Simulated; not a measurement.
**C2H4F2OSi: trial inputs and their diagnosis**

Aim: try 3 inputs for C2H4F2OSi as typed, read how each ends, and find what has to change.

Program: an electronic-structure code, Gaussian basis. Level of theory: the settings change from run to run. These are calculated values, not measurements.

### Step 1. The geometry

The structure was relaxed beforehand with PBE0-D4 in a triple-zeta def2 set.

SMILES `F[SiH2]C1(F)CO1`, 10 atoms, charge 0, spin multiplicity 1.

Atoms are counted from 1 here; the program's logs count them from 0.

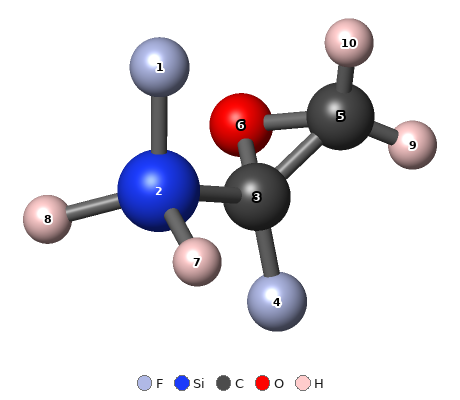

The structure; fluorine light blue, silicon blue, carbon dark grey, oxygen red, hydrogen pink; atoms are numbered from 1 in the order of the file.

### Step 2. Try 1

Input file in.yaml:

```yaml
crystal:
  periodic: [false, false, false]
  atoms:
    - {symbol: F, position_ang: [-1.162058, -1.008427, 1.562271]}
    - {symbol: Si, position_ang: [0.089392, -1.290679, 0.680336]}
    - {symbol: C, position_ang: [0.318963, 0.105603, -0.534864]}
    - {symbol: F, position_ang: [1.452429, 0.103324, -1.228925]}
    - {symbol: C, position_ang: [-0.346372, 1.482846, -0.343967]}
    - {symbol: O, position_ang: [-0.806988, 0.529291, -1.309329]}
    - {symbol: H, position_ang: [1.360413, -1.416373, 1.493050]}
    - {symbol: H, position_ang: [-0.154757, -2.552439, -0.092245]}
    - {symbol: H, position_ang: [0.227880, 2.319043, -0.856412]}
    - {symbol: H, position_ang: [-1.014817, 1.650958, 0.480412]}
basis:
  gaussian: {orbitals: aug-pcseg-2, nuclear_model: gaussian}
magnetization: {spin_polarized: true, initial_magnetization: 1}
hamiltonian: {xc: {name: r2SCANh}}
accuracy: high
output: {forces: true}
```

The run is started by

```bash
$ dft run in.yaml --threads 4 --pin off --events-out ev --progress --plain --max-ram 10444MiB
```

What it wrote:

```text
Error: a molecule whose nuclei and cores have a total charge of 56 cannot have a net charge of 0 together with 1 unpaired electrons
```

Wall time 0.05 s (4 threads of Intel Xeon Platinum 8559C, shared host).

Diagnosis: The program refused the input. The number of unpaired electrons doesn't fit the electron count. Its coordinates are also moved off the relaxed structure (shortest distance 1.07 Å, against 1.09 Å), and have to be restored too. To mend it, make charge and initial_magnetization agree: an even electron count takes an even number of unpaired electrons.

### Step 3. Try 2

Input file in.yaml:

```yaml
crystal:
  periodic: [false, false, false]
  atoms:
    - {symbol: F, position_ang: [-2.493137, -2.191334, 3.489794]}
    - {symbol: Si, position_ang: [0.278338, -2.886384, 1.444882]}
    - {symbol: C, position_ang: [0.650444, 0.334765, -1.141457]}
    - {symbol: F, position_ang: [3.227778, 0.244108, -2.695200]}
    - {symbol: C, position_ang: [-0.684798, 3.229522, -0.747523]}
    - {symbol: O, position_ang: [-1.773127, 1.127210, -2.820275]}
    - {symbol: H, position_ang: [2.931967, -3.124258, 3.314363]}
    - {symbol: H, position_ang: [-0.287552, -5.618310, -0.228920]}
    - {symbol: H, position_ang: [0.448652, 5.093759, -1.721532]}
    - {symbol: H, position_ang: [-2.115969, 3.678284, 1.112472]}
basis:
  gaussian: {orbitals: x2c-TZVPPall}
hamiltonian: {xc: {name: HSE06}}
scf: {lower_state_search: full}
output: {forces: true}
```

Launched as before.

What it wrote, shortened:

```text
Functional definition: HSE06
  name "HSE06"
  cite "Heyd, Scuseria & Ernzerhof, J. Chem. Phys. 118, 8207 (2003) doi:10.1063/1.1564060"
  cite "Krukau, Vydrov, Izmaylov & Scuseria, J. Chem. Phys. 125, 224106 (2006) doi:10.1063/1.2404663"
  cite "Heyd & Scuseria, J. Chem. Phys. 120, 7274 (2004) doi:10.1063/1.1668634"
  cite "Ernzerhof & Perdew, J. Chem. Phys. 109, 3313 (1998) doi:10.1063/1.476928"
  cite "Perdew, Burke & Ernzerhof, Phys. Rev. Lett. 77, 3865 (1996) doi:10.1103/PhysRevLett.77.3865"
  parent pbe
[...]
  # The whole range is PBE's own exchange, as in plane waves. The composition of these papers is wPBEh.
[...]
1361 factors; their error is unknown
119 factors; integrals over basis functions are off by at most 3.7e-6 eV
[...]
Relativity: scalar
Atom 0 at    -2.493137    -2.191334     3.489794 Å, force     0.961618    -0.213224    -0.714548 eV/Å
Atom 1 at     0.278338    -2.886384     1.444882 Å, force    -0.086805    -0.632859     0.572685 eV/Å
Atom 2 at     0.650444     0.334765    -1.141457 Å, force     0.277594     0.299420    -1.136064 eV/Å
Atom 3 at     3.227778     0.244108    -2.695200 Å, force    -1.338876     0.037688     0.864191 eV/Å
Atom 4 at    -0.684798     3.229522    -0.747523 Å, force    -0.030890     1.372184     0.532993 eV/Å
Atom 5 at    -1.773127     1.127210    -2.820275 Å, force     0.882602     0.076397     0.787683 eV/Å
Atom 6 at     2.931967    -3.124258     3.314363 Å, force    -0.973498     0.092229    -0.674660 eV/Å
Atom 7 at    -0.287552    -5.618310    -0.228920 Å, force     0.194784     1.000207     0.604599 eV/Å
Atom 8 at     0.448652     5.093759    -1.721532 Å, force    -1.218908    -1.729525     0.981417 eV/Å
Atom 9 at    -2.115969     3.678284     1.112472 Å, force     1.332379    -0.302519    -1.818296 eV/Å
Dipole moment:     0.235630     0.078539     0.492129 e Å
```

Run time: 32 s. Hardware: 4 threads of Intel Xeon Platinum 8559C, shared host; peak memory 0.77 GiB.

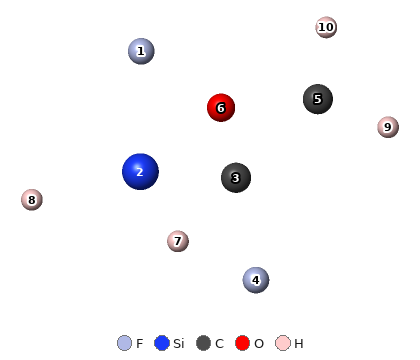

The geometry of this input.

**Diagnosis.** It ended without an error, which proves nothing about the input. The geometry is stretched to more than twice its size. The shortest distance is 2.39 Å (C5–H9), against 1.09 Å in the relaxed molecule. Its energy is no property of the relaxed molecule. To mend it, use the relaxed coordinates.

### Step 4. Try 3

Input file in.yaml:

```yaml
crystal:
  periodic: [false, false, false]
  atoms:
    - {symbol: F, position_ang: [-2.493137, -2.191334, 3.489794]}
    - {symbol: Si, position_ang: [0.278338, -2.886384, 1.444882]}
    - {symbol: C, position_ang: [0.650444, 0.334765, -1.141457]}
    - {symbol: F, position_ang: [3.227778, 0.244108, -2.695200]}
    - {symbol: C, position_ang: [-0.684798, 3.229522, -0.747523]}
    - {symbol: O, position_ang: [-1.773127, 1.127210, -2.820275]}
    - {symbol: H, position_ang: [2.931967, -3.124258, 3.314363]}
    - {symbol: H, position_ang: [-0.287552, -5.618310, -0.228920]}
    - {symbol: H, position_ang: [0.448652, 5.093759, -1.721532]}
    - {symbol: H, position_ang: [-2.115969, 3.678284, 1.112472]}
basis:
  gaussian: {orbitals: aug-cc-pVDZ, nuclear_model: gaussian}
hamiltonian: {xc: {name: rPW86-PBE}, dispersion: d3bj}
output: {forces: true}
```

The command is unchanged.

What it wrote, shortened:

```text
Functional definition: rPW86-PBE
  name "rPW86-PBE"
  cite "Murray, Lee & Langreth, J. Chem. Theory Comput. 5, 2754 (2009) doi:10.1021/ct900365q"
  cite "Perdew, Burke & Ernzerhof, Phys. Rev. Lett. 77, 3865 (1996) doi:10.1103/PhysRevLett.77.3865"
  parent pbe
[...]
1582 factors; their error is unknown
[...]
mean field -17485.36446777 eV, -642.5752921849 hartree, gradient 2.9e-6 eV, S^2 0.000000; 10 other end points of the search recorded, 0 dependent functions left out
[...]
reference -17485.36477666 eV, -642.5753035363 hartree; 28, 28 occupied and 150, 150 virtual orbitals, 1582 factors
Total energy: -17485.49297043 eV, -642.5800145706 hartree
Atom 0 at    -2.493137    -2.191334     3.489794 Å, force     0.842463    -0.206847    -0.609918 eV/Å
Atom 1 at     0.278338    -2.886384     1.444882 Å, force    -0.135316    -0.560091     0.476977 eV/Å
Atom 2 at     0.650444     0.334765    -1.141457 Å, force    -0.287736     0.848845    -0.996562 eV/Å
Atom 3 at     3.227778     0.244108    -2.695200 Å, force    -1.003355     0.027071     0.635145 eV/Å
Atom 4 at    -0.684798     3.229522    -0.747523 Å, force     0.051685     0.458613     0.176064 eV/Å
Atom 5 at    -1.773127     1.127210    -2.820275 Å, force     1.118639     0.249738     1.130716 eV/Å
Atom 6 at     2.931967    -3.124258     3.314363 Å, force    -0.816387     0.079988    -0.549766 eV/Å
Atom 7 at    -0.287552    -5.618310    -0.228920 Å, force     0.152957     0.828580     0.518740 eV/Å
Atom 8 at     0.448652     5.093759    -1.721532 Å, force    -0.981193    -1.432479     0.735835 eV/Å
Atom 9 at    -2.115969     3.678284     1.112472 Å, force     1.058243    -0.293417    -1.517229 eV/Å
Dipole moment:     0.331715    -0.090494     0.580088 e Å
```

It took 27 s on 4 threads of Intel Xeon Platinum 8559C, shared host.

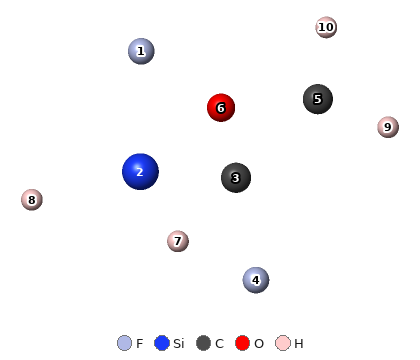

The geometry of this input.

Diagnosis: It ended without an error, which proves nothing about the input. The geometry is stretched to more than twice its size. The shortest distance is 2.39 Å (C5–H9), against 1.09 Å in the relaxed molecule. Its energy is no property of the relaxed molecule. Cure: use the relaxed coordinates.

### Step 5. How the tries ended

```tsv
try	level	ended	cause	time
1	r2SCANh/aug-pcseg-2	refused	the number of unpaired electrons doesn't fit the electron count	0.05 s
2	HSE06/x2c-TZVPPall	converged	the geometry is stretched to more than twice its size	32 s
3	rPW86-PBE/aug-cc-pVDZ	converged	the geometry is stretched to more than twice its size	27 s
```

**Reading.** 1 refused, 2 converged. A refusal costs next to no computing time. The dangerous case is the input that converges on a wrong geometry, charge, spin, basis or grid: often only a look at the input shows it.
